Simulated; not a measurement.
# LiC− (triplet): from Hartree-Fock to the top rungs at distance C1–Li2 = 2.774 Å, 6-31++G**, part 2 of 2

Gaussian basis; 6-31++G**, core rule «outside noble gas», up to 2 orbitals frozen. The steps go on from the part before.

**8. CCSDT(Q) on UHF**

in.yaml reads:

```yaml
crystal:
  periodic: [false, false, false]
  atoms:
    - {symbol: C, position_ang: [0.000000, 0.000000, 0.000000]}
    - {symbol: Li, position_ang: [0.000000, 0.000000, 2.774000]}
basis:
  gaussian: {orbitals: "6-31++G**"}
total_charge: -1
magnetization: {spin_polarized: true, initial_magnetization: 2}
correlation: {method: ccsdt_q, electrons: outside_noble_gas}
```

The run is started by

```
$ dft run in.yaml --threads 1 --pin off --events-out ev --progress --plain --max-ram 2393MiB
```

Log, shortened:

```text
Functional definition: HF
  name "HF"
  cite "Fock, Z. Phys. 61, 126 (1930) doi:10.1007/BF01340294"
  parent pbe
[...]
605 factors; integrals over basis functions are off by at most 1.1e-7 eV
[...]
mean field -1229.35705063 eV, -45.1780383226 hartree, gradient 2.7e-6 eV, S^2 2.983038; 10 other end points of the search recorded, 0 dependent functions left out
determinant -1229.35705063 eV, -45.1780383226 hartree, with singles and doubles -1231.77619054 eV, -45.2669400745 hartree
determinant -1228.38603584 eV, -45.1423541870 hartree, with singles and doubles -1231.03818485 eV, -45.2398188654 hartree
determinant -1228.23711066 eV, -45.1368812877 hartree, with singles and doubles -1230.89415473 eV, -45.2345258564 hartree
determinant -1228.08805492 eV, -45.1314035902 hartree, with singles and doubles -1230.54503825 eV, -45.2216960624 hartree
determinant -1227.99991566 eV, -45.1281645323 hartree, with singles and doubles -1230.44263959 eV, -45.2179329810 hartree
determinant -1227.52502708 eV, -45.1107126987 hartree, with singles and doubles -1230.49073323 eV, -45.2197003895 hartree
determinant -1227.64979319 eV, -45.1152977689 hartree, with singles and doubles -1231.27144051 eV, -45.2483908530 hartree
2 core orbitals not correlated: weight in the atoms' cores, before any rotation towards them, 1.000 or more for the frozen orbitals, at most 0.000 for the correlated occupied ones
reference -1229.35705063 eV, -45.1780383226 hartree; 4, 2 occupied and 32, 34 virtual orbitals, 605 factors
second order -2.00160369 eV of doubles, -0.00000000 eV of singles
cycle   1  -2.31089935 eV  change   -3.1e-1 eV  update   5.6e-2
[...]
cycle  75  -2.55993176 eV  change   -1.1e-7 eV  update   5.8e-7
perturbative correction -0.00821775 eV, -0.0003019968 hartree
Total energy: -1231.92520014 eV, -45.2724160762 hartree
```

Run time: 15 s. Hardware: 1 thread of Arm Neoverse V1, shared host.

From the report: ⟨S²⟩ of the determinant 2.983 (pure triplet: 2.00); correlation -2.5681 eV; T1 0.041; largest double amplitude 0.09. The determinant of CCSDT(Q) (⟨S²⟩ 2.98) is far from a pure spin state, so its energy mixes those of several spin states; high orders of coupled cluster remove much of that, low ones don't.

**9. CASSCF and MRCISD+Q, 4 electrons in 4 orbitals**

in.yaml reads:

```yaml
crystal:
  periodic: [false, false, false]
  atoms:
    - {symbol: C, position_ang: [0.000000, 0.000000, 0.000000]}
    - {symbol: Li, position_ang: [0.000000, 0.000000, 2.774000]}
basis:
  gaussian: {orbitals: "6-31++G**"}
total_charge: -1
magnetization: {spin_polarized: false, initial_magnetization: 2}
correlation: {method: fic_mrcisd_q, electrons: outside_noble_gas, active_space: {window: {electrons: 4, orbitals: 4}}}
```

Same command.

Log, shortened:

```text
Functional definition: HF
  name "HF"
  cite "Fock, Z. Phys. 61, 126 (1930) doi:10.1007/BF01340294"
  parent pbe
[...]
350 factors; integrals over basis functions are off by at most 6.2e-4 eV
[...]
mean field -1227.55205168 eV, -45.1117058346 hartree, gradient 1.6e-6 eV, S^2 2.000000; 11 other end points of the search recorded, 0 dependent functions left out
reference -1227.55205168 eV, -45.1117058346 hartree; 6, 4 occupied and 32, 34 virtual orbitals, 350 factors
state -1229.32912615 eV, -45.1770121169 hartree
contracted CI cycle   1: correlation 0.00000000 eV, 0.0000000000 hartree, residual 1.25e1 eV
contracted CI cycle   2: correlation -2.35688102 eV, -0.0866137801 hartree, residual 1.65e0 eV
contracted CI cycle   3: correlation -2.42751409 eV, -0.0892094975 hartree, residual 5.71e-1 eV
contracted CI cycle   4: correlation -2.43632644 eV, -0.0895333454 hartree, residual 2.27e-1 eV
contracted CI cycle   5: correlation -2.43768233 eV, -0.0895831733 hartree, residual 8.70e-2 eV
contracted CI cycle   6: correlation -2.43788334 eV, -0.0895905602 hartree, residual 3.02e-2 eV
contracted CI cycle   7: correlation -2.43791546 eV, -0.0895917407 hartree, residual 1.64e-2 eV
contracted CI cycle   8: correlation -2.43792265 eV, -0.0895920050 hartree, residual 6.14e-3 eV
contracted CI cycle   9: correlation -2.43792378 eV, -0.0895920465 hartree, residual 2.40e-3 eV
contracted CI cycle  10: correlation -2.43792395 eV, -0.0895920526 hartree, residual 9.34e-4 eV
state -1229.32912615 eV, -45.1770121169 hartree; corrected -1231.90516938 eV, -45.2716799595 hartree
Total energy: -1231.90516938 eV, -45.2716799595 hartree
```

It took 1.1 s on 1 thread of Arm Neoverse V1, shared host.

From the report: 10 determinants; active occupations 1.21, 1.00, 1.00, 0.79.

**10. CASSCF and NEVPT2, 4 electrons in 4 orbitals**

Edit in.yaml of step 9 so:

```diff
@@ -9,2 +9,2 @@
 magnetization: {spin_polarized: false, initial_magnetization: 2}
-correlation: {method: fic_mrcisd_q, electrons: outside_noble_gas, active_space: {window: {electrons: 4, orbitals: 4}}}
+correlation: {method: sc_nevpt2, electrons: outside_noble_gas, active_space: {window: {electrons: 4, orbitals: 4}}}
```

Launched as before.

Log, shortened:

```text
Functional definition: HF
  name "HF"
  cite "Fock, Z. Phys. 61, 126 (1930) doi:10.1007/BF01340294"
  parent pbe
[...]
350 factors; integrals over basis functions are off by at most 6.2e-4 eV
[...]
mean field -1227.55205168 eV, -45.1117058346 hartree, gradient 1.6e-6 eV, S^2 2.000000; 11 other end points of the search recorded, 0 dependent functions left out
reference -1227.55205168 eV, -45.1117058346 hartree; 6, 4 occupied and 32, 34 virtual orbitals, 350 factors
state -1229.32912615 eV, -45.1770121169 hartree
state -1229.32912615 eV, -45.1770121169 hartree; corrected -1231.30838246 eV, -45.2497484445 hartree
Total energy: -1231.30838246 eV, -45.2497484445 hartree
```

Wall time 0.84 s (1 thread of Arm Neoverse V1, shared host).

From the report: 10 determinants; active occupations 1.21, 1.00, 1.00, 0.79.

**11. Full CI**

Edit in.yaml of step 10 so:

```diff
@@ -9,2 +9,2 @@
 magnetization: {spin_polarized: false, initial_magnetization: 2}
-correlation: {method: sc_nevpt2, electrons: outside_noble_gas, active_space: {window: {electrons: 4, orbitals: 4}}}
+correlation: {method: fci, electrons: outside_noble_gas}
```

Same command.

Log, shortened:

```text
Functional definition: HF
  name "HF"
  cite "Fock, Z. Phys. 61, 126 (1930) doi:10.1007/BF01340294"
  parent pbe
[...]
605 factors; integrals over basis functions are off by at most 1.1e-7 eV
[...]
mean field -1227.55205155 eV, -45.1117058299 hartree, gradient 2.4e-6 eV, S^2 2.000000; 11 other end points of the search recorded, 0 dependent functions left out
determinant -1227.55205155 eV, -45.1117058299 hartree, with singles and doubles -1231.54435120 eV, -45.2584201359 hartree
determinant -1227.32780964 eV, -45.1034650918 hartree, with singles and doubles -1230.45691157 eV, -45.2184574664 hartree
determinant -1226.53281872 eV, -45.0742497141 hartree, with singles and doubles -1229.71331355 eV, -45.1911307435 hartree
unrestricted determinant -1229.35705063 eV, -45.1780383226 hartree, S^2 2.9830
2 core orbitals not correlated: weight in the atoms' cores, before any rotation towards them, 1.000 or more for the frozen orbitals, at most 0.000 for the correlated occupied ones
reference -1227.55205155 eV, -45.1117058299 hartree; 4, 2 occupied and 32, 34 virtual orbitals, 605 factors
state -1231.92703406 eV, -45.2724834715 hartree
Total energy: -1231.92703406 eV, -45.2724834715 hartree
```

Run time: 5.8 min. Hardware: 1 thread of Arm Neoverse V1, shared host; peak memory 1.5 GiB.

From the report: 12,665,800 determinants, symmetry A2.

**12. How many determinants matter**

Natural occupations of the FCI state about the gap (report; correlated orbitals 1 to 10): 1.948, 1.298, 0.982, 0.982, 0.674, 0.025, 0.020, 0.020, 0.015, 0.005. The count of effectively unpaired electrons, Σ n²(2 − n)², is 3.64; a single determinant of this spin has 2.

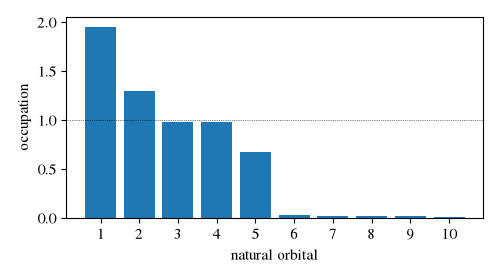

Natural occupations of the FCI state.

**13. Misses and costs**

The yardstick is full CI for this spin, exact in this basis with these frozen cores. Rows without a time are mean-field rows or come out of runs for another level: lower rungs of the coupled-cluster runs, CASSCF and MRCISD of the multireference runs, or the Hartree-Fock search.

Differences are taken before rounding.

| method | energy from the lowest ROHF (kcal/mol) | from FCI (kcal/mol) | time |
| --- | --- | --- | --- |
| ROHF | 0.00 | +100.89 |  |
| UHF | -41.62 | +59.27 |  |
| RMP2 | -60.82 | +40.07 |  |
| UMP2 | -87.78 | +13.11 |  |
| CISD | -81.39 | +19.50 | 1.4 s |
| RCCSD | -97.14 | +3.75 |  |
| UCCSD | -98.21 | +2.68 |  |
| RCCSD(T) | -99.20 | +1.69 | 4.6 s |
| UCCSD(T) | -99.96 | +0.93 | 1.8 s |
| BCCD(T) | -99.89 | +1.00 | 4.9 s |
| RCCSDT | -100.40 | +0.48 |  |
| UCCSDT | -100.66 | +0.23 |  |
| RCCSDT(Q) | -100.87 | +0.02 | 16 s |
| UCCSDT(Q) | -100.85 | +0.04 | 15 s |
| CASSCF pair | -40.98 | +59.91 |  |
| NEVPT2 pair | -86.62 | +14.27 | 0.84 s |
| MRCISD pair | -97.20 | +3.69 |  |
| MRCISD+Q pair | -100.39 | +0.50 | 1.1 s |
| FCI | -100.89 | 0 | 5.8 min |

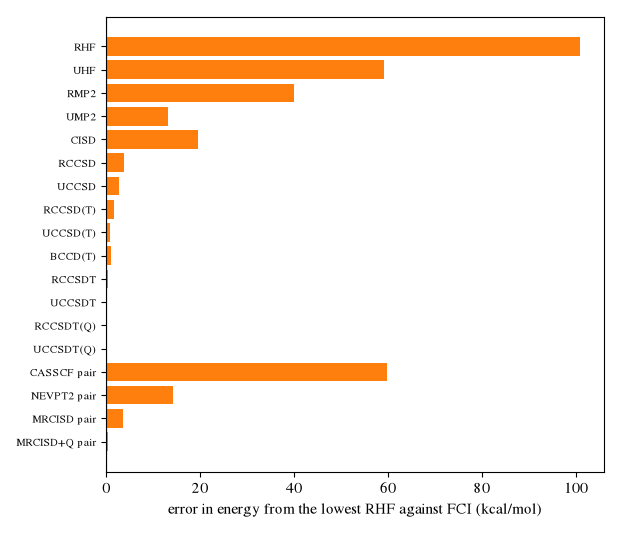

Deviations from FCI, method by method.

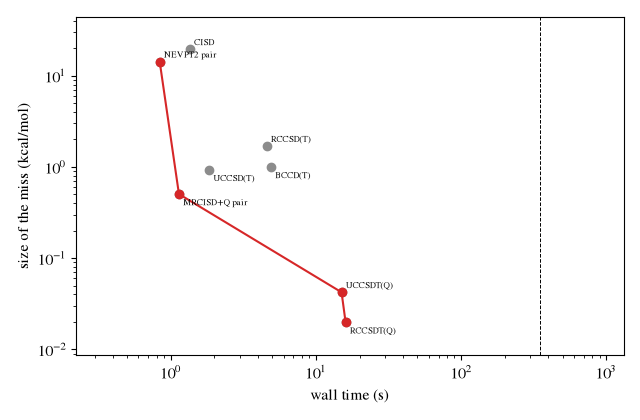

Miss against cost. Red marks the levels that no quicker level drawn beats (of those quicker than the yardstick), and the dashed line is the time of FCI. Times are from a shared host.

**14. Summary of results**

What follows sums up all 2 parts.

| quantity | value |
| --- | --- |
| FCI from the ROHF energy | -4.3750 eV |
| RMP2 from FCI | +40.07 kcal/mol |
| UMP2 from FCI | +13.11 kcal/mol |
| RCCSD from FCI | +3.75 kcal/mol |
| RCCSD(T) from FCI | +1.69 kcal/mol |
| UCCSD(T) from FCI | +0.93 kcal/mol |
| RCCSDT(Q) from FCI | +0.02 kcal/mol |
| UCCSDT(Q) from FCI | +0.04 kcal/mol |
| NEVPT2 pair from FCI | +14.27 kcal/mol |
| MRCISD+Q pair from FCI | +0.50 kcal/mol |
| levels within 1 kcal/mol (43 meV) | UCCSD(T), BCCD(T), RCCSDT, UCCSDT, RCCSDT(Q), UCCSDT(Q), MRCISD+Q pair |
| T1 diagnostic | 0.338 |
| effectively unpaired electrons | 3.64 |

RCCSD(T) misses by +1.69 kcal/mol, 1.7 % of the correlation energy. CCSD(T) misses by +1.69 kcal/mol on the restricted determinant and by +0.93 kcal/mol on the unrestricted one; the two need not hold the same state or core. With 3.6 effectively unpaired electrons against 2 the state is strongly multireference. Coupled cluster on one determinant still stays close here. Of the multireference levels listed MRCISD+Q pair comes nearest in total energy (+0.50 kcal/mol), which doesn't show that its space is the better one. These misses are within one basis, not against nature; the frozen cores of restricted and unrestricted runs differ, which can shift their rows.

Levels on UHF freeze UHF's core orbitals, full CI those of ROHF, so the U rows can settle a little off it for that reason alone.

With open shells the CI space here admits some higher excitations, so it is larger than plain CISD.

RCCSDT(Q) reaches 0.02 kcal/mol from the reference in 16 s, where FCI took 5.8 min; the quickest level in the cost chart, NEVPT2 pair, takes 0.84 s and misses by 14.27 kcal/mol.
